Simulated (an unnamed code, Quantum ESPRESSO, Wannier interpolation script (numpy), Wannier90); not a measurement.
**MoP: spin Hall conductivity from Wannier functions**

Aim: the intrinsic spin Hall conductivity of MoP and its change with filling.

Calculated with the unnamed code; PBEsol, plane waves, spinors with spin–orbit coupling; Wannier interpolation.

## Step 1: The starting structure

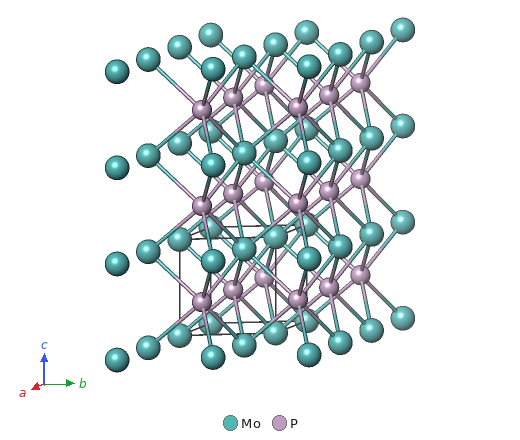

The starting structure, seen slightly off an axis (molybdenum teal, phosphorus pink). 3×2×3 cells are drawn. Bonds to atoms that aren't drawn are left out. Some periodic images of atoms are drawn too.

The cell is taken from the Crystallography Open Database. 

## Step 2: The state with spin–orbit coupling

A spin Hall current needs spin–orbit coupling here, so the states are spinors from the start. The run fixes the density and the energy scale for the windows of the Wannier step. A path through the zone is solved too, as a test for the model.

File input.yaml:

```yaml
crystal:
  lattice:
    - [3.223, 0.0, 0.0]
    - [-1.6115, 2.7911998764, 0.0]
    - [0.0, 0.0, 3.191]
  atoms:
    - { symbol: Mo, position: [0.0, 0.0, 0.0] }
    - { symbol: P, position: [0.3333333333, 0.6666666667, 0.5] }
kpoints:
  mp_grid: { grid: [8, 8, 7] }
  band_path:
    path:
      - [0.0, 0.0, 0.0]
      - [0.5, 0.0, 0.0]
      - [0.3333333333, 0.3333333333, 0.0]
      - [0.0, 0.0, 0.0]
      - [0.0, 0.0, 0.5]
      - [0.5, 0.0, 0.5]
    npoints: 15
scf:
  occupations: { method: fermi_dirac, width: 0.05 }
  n_extra_bands: 17
  max_iter: 120
hamiltonian:
  xc: pbesol
magnetization:
  noncollinear: true
  spin_orbit: true
output:
  write_bands: true
  eigenvalues: true
checkpoint:
  write: ck
basis:
  ecutwfc: "800 eV"
```

On the command line:

```
> dft run input.yaml --threads 2 --pin off --max-ram 6144MiB --backend cpu --events-out ev --progress --plain --runs-dir out
```

Numbers of over 12 decimals in the logs are rounded to 6 here.

The program printed:

```text
scf.n_extra_bands = 17 over 19 filled bands (N_el = 19.0): the run solves 36 bands
Engine: dft, aarch64-unknown-linux-gnu
Pseudopotentials: kind: paw_fr
Pseudopotential: Mo, paw_fr, valence charge 14, recommended cutoff 420 eV (normal), Mo.paw#standard-fr
Pseudopotential: P, paw_fr, valence charge 5, recommended cutoff 420 eV (normal), P.paw#standard-fr
Functional definition: PBEsol
  exchange = pbesol_x
  correlation = pbesol_c
non-collinear run that drives no moment, with spin-orbit: no starting moment large enough to seed its density (crystal.atoms[].spin), no starting occupations that ask for one, no magnetisation constraint and no magnetic field, so the semilocal B_xc is pinned to zero
Crystal: 2 atoms, lattice volume = 28.706 Å³
Basis set: ecut = 800 eV, 1497 PW (Γ)
Bands: 36, of which v1, the nominal top of the filled ones, is band 19 counted from 1 (18 counted from 0)
Symmetry: 12 space group operations + 12 with time reversal
Magnetic group: BNS 187.210 (UNI 1440), of the structure as read, at distance tolerance 3.1e-5 Å
k-points: 40 of 448 (time reversal used)
Projection manifold: j_resolved (fully-relativistic pseudo-atomic orbitals)
Non-local potential: Mo, projectors of the file, l = 0: 3, l = 1: 4, l = 2: 4, l = 3: 2
Non-local potential: P, projectors of the file, l = 0: 2, l = 1: 4, l = 2: 4
PAW form: soft (Blöchl's): semilocal exchange-correlation on the pseudo side does not see the compensation charge
PAW frozen core: Mo, regenerated for the run's functional, and the local potential with it (the file was generated under x = pbe(κ = 0.804, μ = 0.219515), c = pbe(β = 0.066725))
PAW frozen core: P, regenerated for the run's functional, and the local potential with it (the file was generated under x = pbe(κ = 0.804, μ = 0.219515), c = pbe(β = 0.066725))
PAW one-centre angular grid: Mo, 590 points (default); XC on 64 Gauss nodes
PAW one-centre angular grid: P, 110 points (default); XC on 64 Gauss nodes
Initial density: superposition of atomic densities (chi_scale 0.1, normalization cell, long waves kept (reshape's long-wave potential 0.00 eV rms))
Initial wavefunctions: pseudopotential atomic-orbital guess
Functional: x = pbesol(κ = 0.804, μ = 0.123457), c = pbesol(β = 0.046)
SCF iter   1: F=—  HF=-5641.197776 eV  |F-HF|=—  |Δ(HF+E_count)|=         —  Δρ=9.64e-2  dr2=3.80e0  dr2_m=0.00e0 (ungated)  ethr=3.10e-3  |M|=0.00e0 ∫|m|=0.00e0 μB  |m|>n=0.0e0 m-floor=0.0e0 τ_xc=0.0e0  β_m=0.30  ⟨swp⟩=6.7  Hψ=7549  notcnv=0  defer=198
preconditioner: auto → none  [metal: Δε(μ)=0.031 eV  Ē_g=12.596 eV  σ=0.050 eV  W_gap=0.15  n_scr=8 (ndim 8)  ℏωp=23.0 eV  f_vac=0.000  D(μ)=0.86/eV (n_scr^D=8)  sad-step TF]
SCF iter   2: F=—  HF=-5640.505658 eV  |F-HF|=—  |Δ(HF+E_count)|=   6.92e-1  Δρ=5.81e-2  dr2=1.23e0  dr2_m=0.00e0 (ungated)  ethr=3.10e-3  |M|=0.00e0 ∫|m|=0.00e0 μB  |m|>n=0.0e0 m-floor=0.0e0 τ_xc=0.0e0  β_m=0.50  ⟨swp⟩=2.8  Hψ=2589  notcnv=0  defer=390
SCF iter   3: F=—  HF=-5640.191014 eV  |F-HF|=—  |Δ(HF+E_count)|=   3.15e-1  Δρ=1.08e-2  dr2=1.34e-2  dr2_m=0.00e0 (ungated)  ethr=3.10e-3  |M|=0.00e0 ∫|m|=0.00e0 μB  |m|>n=0.0e0 m-floor=0.0e0 τ_xc=0.0e0  β_m=0.65  ⟨swp⟩=3.0  Hψ=2103  notcnv=0  defer=390
SCF iter   4: F=—  HF=-5640.191353 eV  |F-HF|=—  |Δ(HF+E_count)|=   3.39e-4  Δρ=1.39e-3  dr2=3.75e-4  dr2_m=0.00e0 (ungated)  ethr=7.03e-5  |M|=0.00e0 ∫|m|=0.00e0 μB  |m|>n=0.0e0 m-floor=0.0e0 τ_xc=0.0e0  β_m=0.65  ⟨swp⟩=1.9  Hψ=1942  notcnv=0  defer=390
SCF iter   5: F=—  HF=-5640.191377 eV  |F-HF|=—  |Δ(HF+E_count)|=   2.38e-5  Δρ=1.95e-4  dr2=3.84e-6  dr2_m=0.00e0 (ungated)  ethr=1.97e-6  |M|=0.00e0 ∫|m|=0.00e0 μB  |m|>n=0.0e0 m-floor=0.0e0 τ_xc=0.0e0  β_m=0.77  ⟨swp⟩=2.6  Hψ=1837  notcnv=0  defer=390
SCF iter   6: F=—  HF=-5640.191382 eV  |F-HF|=—  |Δ(HF+E_count)|=   5.14e-6  Δρ=8.08e-5  dr2=2.78e-6  dr2_m=0.00e0 (ungated)  ethr=2.02e-8  |M|=0.00e0 ∫|m|=0.00e0 μB  |m|>n=0.0e0 m-floor=0.0e0 τ_xc=0.0e0  β_m=0.77  ⟨swp⟩=2.0  Hψ=1828  notcnv=0  defer=390
SCF iter   7: F=-5640.191382 eV  HF=-5640.191382 eV  |F-HF|=1.43e-8  |Δ(HF+E_count)|=   5.29e-7  Δρ=9.41e-6  dr2=2.20e-8  dr2_m=0.00e0 (ungated)  ethr=5.26e-10  |M|=0.00e0 ∫|m|=0.00e0 μB  |m|>n=0.0e0 m-floor=0.0e0 τ_xc=0.0e0  ⟨swp⟩=8.5  Hψ=7246  notcnv=0
SCF 1 converged in 7 iterations: F = -5640.191382 eV  dr2 = 2.20e-8
  greatest PAW one-centre occupation: 0.999 electrons in one spin orbital (limit 2), on the Mo atom at site 0 (counted from 0), in its partial waves of l = 0
NSCF: frozen V_eff on 76 k-points
SCF converged after 7 iterations
Magnetization: |M| = 0.0000 μB,  M = (+0.0000, +0.0000, +0.0000) μB
Absolute magnetization: 0.0000 μB (∫|m|)
  site 0: m = (+0.0000, +0.0000, +0.0000) μB, |m| = 0.0000 μB  (R = 1.01 Å)
  site 1: m = (+0.0000, +0.0000, +0.0000) μB, |m| = 0.0000 μB  (R = 1.01 Å)
Free energy (F): -5640.191382 eV
Harris-Foulkes:  -5640.191382 eV  (|F-HF|=1.43e-8)
Internal energy: -5640.184883 eV  (E = F + TS)
E sigma→0 (E₀):  -5640.188132 eV
Entropy (-TS):   -0.006499 eV (-3.249 meV/atom)
Fermi energy:    17.216483 eV
--- Per-component energies (eV) ---
  E_band       = -64.397822
  E_kinetic    = 517.052098
  E_local      = -1026.872500  (includes V_loc(G=0)·N_el)
  E_nonlocal   = 177.972958
  E_hartree    = 356.461435
  E_xc         = -245.965965
  E_vxc        = -292.553171  (∫ρ·V_xc dr)
  E_paw        = -3699.089649  (= ΣΔE_a)
  E_vpaw       = -152.917704  (= ΣTr[D̂ρ^β])
  E_aug_tail   = -0.000003  (compensation charges beyond the density's cutoff)
  E_ewald      = -1719.999773
  E_core_change = 0.256515  (= ΣΔE_core)
  E_smearing   = -0.006499  (= −TS)
  E_closure    = 0.000000  (closes the sum)
  Σ components = -5640.191382   (vs F -5640.191382, Δ=0.00e0)
--- Band table (eV; the first three rows and the last of 40) ---
  k-point 0: bands = [... 15 lower, 13.8807, 16.4567, 16.4567, 17.3847, 17.3847, 17.4834, 17.4834, 21.2803, ... 13 higher]
  k-point 1: bands = [... 15 lower, 14.0307, 16.3844, 16.3844, 16.7007, 16.7007, 16.7144, 16.8007, 21.6861, ... 13 higher]
  k-point 2: bands = [... 15 lower, 14.3650, 15.6710, 15.7325, 15.7325, 15.8083, 17.1023, 17.1023, 21.1589, ... 13 higher]
  k-point 39: bands = [... 15 lower, 13.6296, 15.7072, 15.7553, 18.7260, 18.7394, 20.2198, 20.2414, 20.5962, ... 13 higher]
```

Run time: 40 s. Hardware: 2 threads of Arm Neoverse N1, shared host; peak memory 0.55 GiB.

Reading the cycles: dr2 is the Hartree energy of the density residual (eV), the measure of convergence; HF is the Harris–Foulkes estimate of the energy, which meets the free energy F at convergence.

This step gave:

| Quantity | Value |
| --- | --- |
| Fermi energy | 17.22 eV |

The run, held to time reversal, converged; its Fermi energy lies at 17.22 eV on this program's zero.

## Step 3: Wannier functions

Hall sums need up to millions of k-points, far too many to solve directly. Wannier functions carry the Hamiltonian from a coarse mesh to any point. States in the frozen window are kept exactly on the mesh, and the wide outer window gives the s and p orbitals states to project on.

Trial orbitals: Mo 5s, Mo 5p, Mo 4d, P 3s and P 3p (26 spinor functions). The windows are counted from the Fermi energy of the run before: outer to 42.1 eV above it, frozen to 3.0 eV.

input.yaml, the sections that differ from step 2:

```yaml
kpoints:
  mp_grid: { grid: [8, 8, 7] }
checkpoint:
  read: ck
output:
  wannier:
    kmesh: [5, 5, 4]
    projections:
      - { species: Mo, l: s, shell: 5 }
      - { species: Mo, l: p, shell: 5 }
      - { species: Mo, l: d, shell: 4 }
      - { species: P, l: s, shell: 3 }
      - { species: P, l: p, shell: 3 }
    seedname: w
    disentanglement: { window: [3.09, 59.34], frozen_window: [3.09, 20.22] }
# crystal, scf, hamiltonian, magnetization, basis: as in step 2
```

The program printed:

```text
Mo: the file doesn't list 5p, so it is added from the neutral free atom; the dataset's partial waves leave at most 2.4e-3 of an orbital's norm unspanned inside its sphere
[...]
Crystal: 2 atoms, lattice volume = 28.706 Å³
Basis set: ecut = 800 eV, 1497 PW (Γ)
Bands: 36, of which v1, the nominal top of the filled ones, is band 19 counted from 1 (18 counted from 0)
Symmetry: 12 space group operations + 12 with time reversal
[...]
k-points: 40 of 448 (time reversal used)
Projection manifold: j_resolved (fully-relativistic pseudo-atomic orbitals)
[...]
Stability of the state it starts from, as read at its close in the noncollinear treatment: not read negative (Ritz values of 1 − χ₀K, real part plus size of imaginary part, from 0.99 to 1.2, by its mixing steps under the symmetry group of the SCF that read it)
[...]
iter 1 solved again at ethr=4.58e-8 eV; its pass at ethr=3.10e-3 eV (dr2=8.71e-6 eV) is discarded
[...]
SCF iter   2: F=-5640.191382 eV  HF=-5640.191382 eV  |F-HF|=2.36e-9  |Δ(HF+E_count)|=   1.41e-7  Δρ=5.20e-6  dr2=4.63e-9  dr2_m=0.00e0 (ungated)  ethr=1.16e-10  |M|=0.00e0 ∫|m|=0.00e0 μB  |m|>n=0.0e0 m-floor=0.0e0 τ_xc=0.0e0  ⟨swp⟩=5.4  Hψ=4325  notcnv=0
SCF 1 converged in 2 iterations: F = -5640.191382 eV  dr2 = 4.63e-9
[...]
NSCF: frozen V_eff on 19 k-points
WARN: eigensolver did not converge in 4 slots of this pass, the one above among them; of largest residual over every band (k=1): 2 band(s) unlocked (lowest unlocked band 34, counted from 0; max residual 1.31e-4 eV among the unlocked bands, 1.31e-4 eV over every band); of lowest unlocked band (k=1): band 34
the Wannier pass solved 19 of the 100 points of its mesh, and has the states at the others by symmetry: states obtained by the crystal's operations at points that were solved too leave a residual of 3.88e-13 eV (read by the count's bands and the next), within 8.33e-6 eV
[...]
SCF converged after 2 iterations
Magnetization: |M| = 0.0000 μB,  M = (+0.0000, +0.0000, +0.0000) μB
Absolute magnetization: 0.0000 μB (∫|m|)
  site 0: m = (+0.0000, +0.0000, +0.0000) μB, |m| = 0.0000 μB  (R = 1.01 Å)
  site 1: m = (+0.0000, +0.0000, +0.0000) μB, |m| = 0.0000 μB  (R = 1.01 Å)
Free energy (F): -5640.191382 eV
[...]
Internal energy: -5640.184883 eV  (E = F + TS)
E sigma→0 (E₀):  -5640.188132 eV
Entropy (-TS):   -0.006499 eV (-3.249 meV/atom)
Fermi energy:    17.216501 eV
[...]
--- Band table (eV; the first three rows and the last of 40) ---
  k-point 0: bands = [... 15 lower, 13.8807, 16.4566, 16.4566, 17.3847, 17.3847, 17.4834, 17.4834, 21.2803, ... 13 higher]
  k-point 1: bands = [... 15 lower, 14.0307, 16.3844, 16.3844, 16.7008, 16.7008, 16.7144, 16.8007, 21.6861, ... 13 higher]
  k-point 2: bands = [... 15 lower, 14.3650, 15.6711, 15.7326, 15.7326, 15.8084, 17.1024, 17.1024, 21.1589, ... 13 higher]
  k-point 39: bands = [... 15 lower, 13.6296, 15.7072, 15.7553, 18.7261, 18.7395, 20.2198, 20.2415, 20.5963, ... 13 higher]
```

Wall time 83 s (2 threads); peak memory 0.89 GiB; 2.7 min of CPU time.

The run warns that some states missed the solver's threshold; the test on the path below shows whether that reached the model.

The run wrote the overlaps, projections and energies for the next step.

(Continued in part 2 of 2.)

[Logs and program files are shortened in this print: banners, set-up blocks, solver, clock and traceback lines can be left out without a mark of their own.]

[Logs are printed without paths, hosts, clocks, repeated set-up lines and the standing remarks that a program may print on its own settings, such as how far it seeks lower states.]

[Hosts, paths, dates, database ids (printed as entryN), source tags and the programs' standing remarks are cut or masked in the printed files.]

[Where a cell is said to come from a database of computed structures, the database is the Materials Project.]

[Lattice constants of own cells that a recipe calls measured were typed without a cited source.]

[This study's Quantum ESPRESSO runs used version 7.5.]
